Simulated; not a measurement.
**V_Y (+1) in a 64-atom cell of YF3 (Pnma)**

How does the lattice of YF3 (Pnma) respond to V_Y at charge +1, and which states lie at the filling edge? The model is a cell of 64 host atoms with 1 Y taken out.

Calculated with an electronic-structure code; plane-wave PAW DFT, PBEsol; relaxation and single points of a defect supercell at fixed charge in a uniform background.

## 1. Starting point

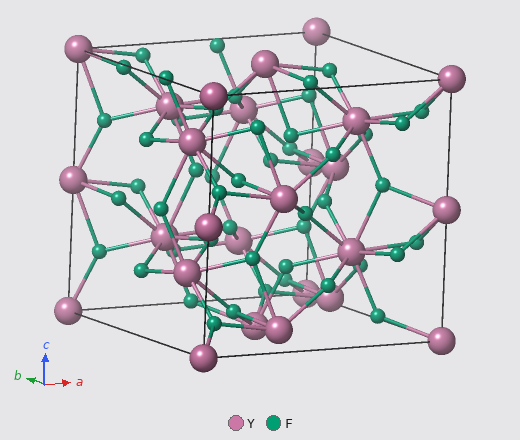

The starting structure, seen slightly off an axis (yttrium pink, fluorine teal). Bonds to atoms that aren't drawn are left out. Some periodic images of atoms are drawn too.

The cell holds 63 atoms: 15 Y and 48 F. Its edges and angles: a = 9.320 Å, b = 9.320 Å, c = 8.738 Å, α = 90.0°, β = 90.0°, γ = 85.6°. It derives from YF3 (space group Pnma). Nearest the centre at fractional (0.560, 0.690, 0.719): F53 at 2.28 Å, F41 at 2.28 Å, F57 at 2.28 Å, F44 at 2.28 Å, F61 at 2.28 Å, F48 at 2.29 Å, F46 at 2.30 Å, F63 at 2.30 Å. The cell carries charge +1.

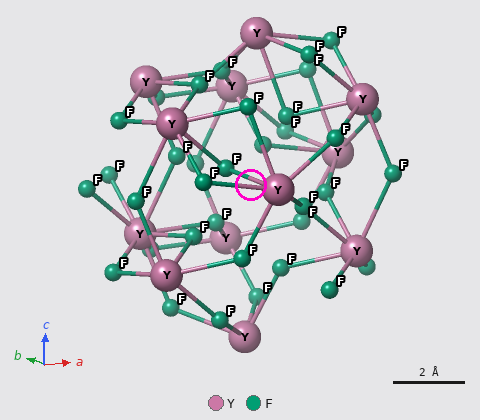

The atoms within 5 Å of the centre. A ring marks the centre wherever it is empty.

Coordinates:

```xyz
63
Lattice="6.3310 6.8394 0.0000 -6.3310 6.8394 0.0000 0.0000 0.0000 8.7381" Properties=species:S:1:pos:R:3 pbc="T T T"
Y    -2.3368    5.1295    4.1010
Y     3.9943    5.1295    4.1010
Y    -0.8287    1.7098    1.9165
Y    -0.8287    8.5492    1.9165
Y     0.8287    5.1295    2.4525
Y     0.8287   11.9689    2.4525
Y    -3.9943    8.5492    0.2680
Y     2.3368    8.5492    0.2680
F     1.0450    2.9878    1.6515
F     1.0450    9.8272    1.6515
F     2.1205    3.8515    3.8360
F     2.1205   10.6909    3.8360
F    -2.1205    7.2712    0.5330
F     4.2105    7.2712    0.5330
F    -1.0450    6.4075    2.7175
F     5.2860    6.4075    2.7175
F    -3.0192    8.5492    2.5753
F     3.3118    8.5492    2.5753
F    -0.1463    5.1295    0.3908
F    -0.1463   11.9689    0.3908
F     0.1463    1.7098    3.9782
F     0.1463    8.5492    3.9782
F    -3.3118    5.1295    1.7937
F     3.0192    5.1295    1.7937
F    -5.2860    7.2712    1.6515
F     1.0450    7.2712    1.6515
F    -4.2105    6.4075    3.8360
F     2.1205    6.4075    3.8360
F    -2.1205    2.9878    0.5330
F    -2.1205    9.8272    0.5330
F    -1.0450    3.8515    2.7175
F    -1.0450   10.6909    2.7175
Y    -2.3368    5.1295    8.4700
Y     3.9943    5.1295    8.4700
Y    -0.8287    1.7098    6.2855
Y     0.8287    5.1295    6.8216
Y     0.8287   11.9689    6.8216
Y    -3.9943    8.5492    4.6370
Y     2.3368    8.5492    4.6370
F     1.0450    2.9878    6.0206
F     1.0450    9.8272    6.0206
F     2.1205    3.8515    8.2051
F     2.1205   10.6909    8.2051
F    -2.1205    7.2712    4.9020
F     4.2105    7.2712    4.9020
F    -1.0450    6.4075    7.0865
F     5.2860    6.4075    7.0865
F    -3.0192    8.5492    6.9444
F     3.3118    8.5492    6.9444
F    -0.1463    5.1295    4.7598
F    -0.1463   11.9689    4.7598
F     0.1463    1.7098    8.3472
F     0.1463    8.5492    8.3472
F    -3.3118    5.1295    6.1627
F     3.0192    5.1295    6.1627
F    -5.2860    7.2712    6.0206
F     1.0450    7.2712    6.0206
F    -4.2105    6.4075    8.2051
F     2.1205    6.4075    8.2051
F    -2.1205    2.9878    4.9020
F    -2.1205    9.8272    4.9020
F    -1.0450    3.8515    7.0865
F    -1.0450   10.6909    7.0865
```

The host's dielectric constants go in as inputs: (2.82, 2.74, 2.68) for the electrons alone, (10.04, 9.91, 15.72) with the ions, from a response run on this crystal (DFPT, PBEsol) at that run's own cell.

The cell's shortest repeat is 8.7 Å.

## 2. Relaxation, PBEsol

Each atom starts 0.05 Å or so off its site in a random direction: a symmetric start keeps its symmetry, and would miss off-centre moves and Jahn–Teller distortions. Forces are taken at one point at (¼, ¼, ¼). The cell holds 1 electron fewer than the neutral one, with a uniform background that keeps it neutral on the whole.

Contents of qp1.relax/input.yaml:

```yaml
crystal:
  lattice:
    - [6.33103595, 6.83936158, 0.0]
    - [-6.33103595, 6.83936158, 0.0]
    - [0.0, 0.0, 4.36903083]
  atoms:
    - { symbol: "Y", position: [0.19045052, 0.55954948, 0.93865484] }
    - { symbol: "Y", position: [0.69045052, 0.05954948, 0.93865484] }
    - { symbol: "Y", position: [0.05954948, 0.19045052, 0.43865484] }
    - { symbol: "Y", position: [0.55954948, 0.69045052, 0.43865484] }
    - { symbol: "Y", position: [0.44045052, 0.30954948, 0.56134516] }
    - { symbol: "Y", position: [0.94045052, 0.80954948, 0.56134516] }
    - { symbol: "Y", position: [0.30954948, 0.94045052, 0.06134516] }
    - { symbol: "Y", position: [0.80954948, 0.44045052, 0.06134516] }
    - { symbol: F, position: [0.30095837, 0.13589913, 0.3780092] }
    - { symbol: F, position: [0.80095837, 0.63589913, 0.3780092] }
    - { symbol: F, position: [0.44904163, 0.11410087, 0.8780092] }
    - { symbol: F, position: [0.94904163, 0.61410087, 0.8780092] }
    - { symbol: F, position: [0.36410087, 0.69904163, 0.1219908] }
    - { symbol: F, position: [0.86410087, 0.19904163, 0.1219908] }
    - { symbol: F, position: [0.38589913, 0.55095837, 0.6219908] }
    - { symbol: F, position: [0.88589913, 0.05095837, 0.6219908] }
    - { symbol: F, position: [0.38655222, 0.86344778, 0.58945129] }
    - { symbol: F, position: [0.88655222, 0.36344778, 0.58945129] }
    - { symbol: F, position: [0.36344778, 0.38655222, 0.08945129] }
    - { symbol: F, position: [0.86344778, 0.88655222, 0.08945129] }
    - { symbol: F, position: [0.13655222, 0.11344778, 0.91054871] }
    - { symbol: F, position: [0.63655222, 0.61344778, 0.91054871] }
    - { symbol: F, position: [0.11344778, 0.63655222, 0.41054871] }
    - { symbol: F, position: [0.61344778, 0.13655222, 0.41054871] }
    - { symbol: F, position: [0.11410087, 0.94904163, 0.3780092] }
    - { symbol: F, position: [0.61410087, 0.44904163, 0.3780092] }
    - { symbol: F, position: [0.13589913, 0.80095837, 0.8780092] }
    - { symbol: F, position: [0.63589913, 0.30095837, 0.8780092] }
    - { symbol: F, position: [0.05095837, 0.38589913, 0.1219908] }
    - { symbol: F, position: [0.55095837, 0.88589913, 0.1219908] }
    - { symbol: F, position: [0.19904163, 0.36410087, 0.6219908] }
    - { symbol: F, position: [0.69904163, 0.86410087, 0.6219908] }
  supercell: [1, 1, 2]
  defects: [{ vacancy: 35 }]
total_charge: 1
basis:
  ecutwfc: 420
  xc_grid: 2
hamiltonian:
  xc: pbesol
kpoints:
  mp_grid: { grid: [1, 1, 1], shift: [0.25, 0.25, 0.25] }
scf:
  occupations: { method: fixed }
  max_iter: 100
output:
  forces: true
  charged_corrections: { epsilon: [2.82, 2.74, 2.68], static_epsilon: [10.04, 9.91, 15.72] }
relax:
  f_tol: 0.02
  max_steps: 80
  random_displacement: { amplitude: 0.05, seed: 774 }
checkpoint:
  write: "../qp1.relax.run"
  compress: false
  write_wavefunctions: true
  write_every: 100000
```

Run with:

```console
$ dft run input.yaml --threads 8 --pin off --max-ram 14131MiB --backend cpu --events-out ev --progress --plain --runs-dir out
```

Numbers of over 12 decimals in the logs are rounded to 6 here.

The log of the run:

```text
[... repeated set-up lines and file paths are left out, and long positions are rounded to six places ...]
Engine: dft, aarch64-unknown-linux-gnu
Pseudopotentials: kind: paw
Pseudopotential: Y, paw, valence charge 11, recommended cutoff 420 eV (normal), Y.paw
Pseudopotential: F, paw, valence charge 7, recommended cutoff 420 eV (normal), F.paw
Functional definition: PBEsol
  exchange = pbesol_x
  correlation = pbesol_c
Crystal: 63 atoms, lattice volume = 756.720 Å³
Basis set: ecut = 420 eV, 14795 PW (Γ), exchange–correlation on 128×128×120 points (8 copies of the dense FFT grid, shifted against one another)
Bands: 313, of which v1, the nominal top of the filled ones, is band 250 counted from 1 (249 counted from 0)
Symmetry: 1 space group operations
k-points: 1
Non-local potential: Y, projectors of the file, l = 0: 3, l = 1: 2, l = 2: 2, l = 3: 1
Non-local potential: F, projectors of the file, l = 0: 2, l = 1: 2, l = 2: 1
PAW form: soft (Blöchl's): semilocal exchange-correlation on the pseudo side does not see the compensation charge
PAW frozen core: Y, regenerated for the run's functional, and the local potential with it (the file was generated under x = pbe(κ = 0.804, μ = 0.219515), c = pbe(β = 0.066725))
PAW frozen core: F, regenerated for the run's functional, and the local potential with it (the file was generated under x = pbe(κ = 0.804, μ = 0.219515), c = pbe(β = 0.066725))
PAW one-centre angular grid: Y, 590 points (default); XC on 64 Gauss nodes
PAW one-centre angular grid: F, 110 points (default); XC on 64 Gauss nodes
Initial density: superposition of atomic densities (neutral atoms scaled as one to the charged cell's electrons: chi_scale 0, normalization atom), corrected by the library's trained network
Initial wavefunctions: pseudopotential atomic-orbital guess
Functional: x = pbesol(κ = 0.804, μ = 0.123457), c = pbesol(β = 0.046)
SCF iter   1: F=—  HF=-95466.347651 eV  |F-HF|=—  |Δ(HF+E_count)|=         —  Δρ=6.13e-2  dr2=3.54e1  ethr=1.77e-3  ⟨swp⟩=4.0  Hψ=864  notcnv=0  defer=61
preconditioner: auto → Resta (q_TF=auto, 2.546 Å⁻¹)  ε∞=3.9  [insulator: Δε(μ)=0.071 eV  Ē_g=17.214 eV  n_scr=218 (ndim 8)  ℏωp=29.3 eV  f_vac=0.047  ε∞_Penn≈3.9]
SCF iter   2: F=—  HF=-95473.883933 eV  |F-HF|=—  |Δ(HF+E_count)|=    7.54e0  Δρ=9.42e-2  dr2=7.65e1  ethr=1.77e-3  ⟨swp⟩=3.0  Hψ=578  notcnv=0  defer=61
SCF iter   3: F=—  HF=-95467.432420 eV  |F-HF|=—  |Δ(HF+E_count)|=    6.45e0  Δρ=8.03e-2  dr2=5.66e1  ethr=1.77e-3  ⟨swp⟩=2.0  Hψ=571  notcnv=0  defer=61
SCF iter   4: F=—  HF=-95465.472361 eV  |F-HF|=—  |Δ(HF+E_count)|=    1.96e0  Δρ=7.83e-2  dr2=6.22e1  ethr=1.77e-3  ⟨swp⟩=2.0  Hψ=448  notcnv=0  defer=61
SCF iter   5: F=—  HF=-95464.426386 eV  |F-HF|=—  |Δ(HF+E_count)|=    1.05e0  Δρ=5.30e-2  dr2=2.47e1  ethr=1.77e-3  ⟨swp⟩=2.0  Hψ=446  notcnv=0  defer=61
SCF iter   6: F=—  HF=-95465.713181 eV  |F-HF|=—  |Δ(HF+E_count)|=    1.29e0  Δρ=6.38e-2  dr2=3.60e1  ethr=1.77e-3  ⟨swp⟩=3.0  Hψ=446  notcnv=0  defer=60
SCF iter   7: F=—  HF=-95464.132177 eV  |F-HF|=—  |Δ(HF+E_count)|=    1.58e0  Δρ=5.29e-2  dr2=2.29e1  ethr=1.77e-3  ⟨swp⟩=2.0  Hψ=336  notcnv=0  defer=61
SCF iter   8: F=—  HF=-95463.622658 eV  |F-HF|=—  |Δ(HF+E_count)|=   5.10e-1  Δρ=4.27e-2  dr2=1.72e1  ethr=1.77e-3  ⟨swp⟩=2.0  Hψ=260  notcnv=0  defer=58
SCF iter   9: F=—  HF=-95463.407578 eV  |F-HF|=—  |Δ(HF+E_count)|=   2.15e-1  Δρ=4.83e-2  dr2=2.35e1  ethr=1.77e-3  ⟨swp⟩=2.0  Hψ=261  notcnv=0  defer=58
[...]
SCF iter  93: F=—  HF=-95462.755905 eV  |F-HF|=—  |Δ(HF+E_count)|=   1.39e-3  Δρ=1.34e-2  dr2=1.24e0  ethr=2.18e-5  ⟨swp⟩=1.0  Hψ=255  notcnv=0  defer=58  recentre
SCF iter  94: F=—  HF=-95462.754786 eV  |F-HF|=—  |Δ(HF+E_count)|=   1.12e-3  Δρ=1.15e-2  dr2=9.98e-1  ethr=2.18e-5  ⟨swp⟩=1.0  Hψ=255  notcnv=0  defer=58
SCF iter  95: F=—  HF=-95462.754661 eV  |F-HF|=—  |Δ(HF+E_count)|=   1.25e-4  Δρ=1.40e-2  dr2=1.15e0  ethr=2.18e-5  ⟨swp⟩=1.0  Hψ=255  notcnv=0  defer=58
SCF iter  96: F=—  HF=-95462.754629 eV  |F-HF|=—  |Δ(HF+E_count)|=   3.11e-5  Δρ=1.32e-2  dr2=1.04e0  ethr=2.18e-5  ⟨swp⟩=1.0  Hψ=255  notcnv=0  defer=58
SCF iter  97: F=—  HF=-95462.754521 eV  |F-HF|=—  |Δ(HF+E_count)|=   1.09e-4  Δρ=3.90e-3  dr2=7.69e-2  ethr=2.18e-5  ⟨swp⟩=1.0  Hψ=255  notcnv=0  defer=58
SCF iter  98: F=—  HF=-95462.755847 eV  |F-HF|=—  |Δ(HF+E_count)|=   1.33e-3  Δρ=8.38e-3  dr2=3.88e-1  ethr=1.54e-5  ⟨swp⟩=1.0  Hψ=572  notcnv=0  recentre
SCF iter  99: F=—  HF=-95462.755869 eV  |F-HF|=—  |Δ(HF+E_count)|=   2.13e-5  Δρ=9.13e-3  dr2=5.20e-1  ethr=1.54e-5  ⟨swp⟩=1.0  Hψ=572  notcnv=0
SCF iter 100: F=—  HF=-95462.755746 eV  |F-HF|=—  |Δ(HF+E_count)|=   1.23e-4  Δρ=8.88e-3  dr2=4.65e-1  ethr=1.54e-5  ⟨swp⟩=1.0  Hψ=572  notcnv=0
Error: did not converge after 100 iterations: dr2 = 4.65e-1 (threshold 1.00e-5), under the density mixer `msr1`, which `scf.mixing.algorithm: auto` chose by the deck's other keys (type `scf.mixing.algorithm: msr1` to keep it); [...]
```

Elapsed: 36 s, on 8 threads of Arm Neoverse V1, shared host; peak memory 1.4 GiB.

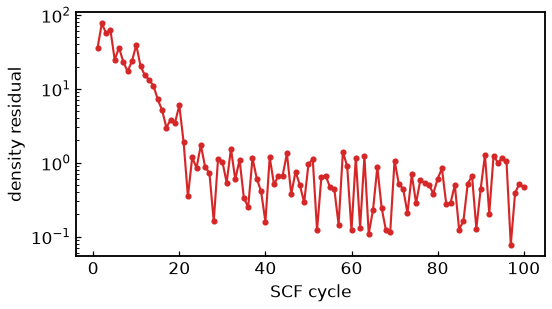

Residual by cycle in this run.

No converged result was reached; the numbers in the log don't describe the system.

After 100 cycles the residual stands at 0.47, against 1.1 at cycle 51 and a least value of 0.077. The cap of 100 cycles in the input ended the loop.

The program's message: “Error: did not converge after 100 iterations: dr2 = 4.65e-1 (threshold 1.00e-5), under the density mixer `msr1`, which `scf.mixing.algorithm: auto` chose by the deck's other keys (type `scf.mixing.alg …”

(Part 1 of 3 ends here.)

[Logs are printed without paths, hosts, clocks, repeated set-up lines and the standing remarks that a program may print on its own settings, such as how far it seeks lower states.]

[Hosts, paths, dates, database ids (printed as entryN), source tags and the programs' standing remarks are cut or masked in the printed files.]

[A defect's name tells the site on which it was built; relaxed atoms can leave that site.]

[For some hosts the program warned that the k-mesh of the response run may be too coarse for force constants and the static dielectric constant; such warnings are not shown here.]
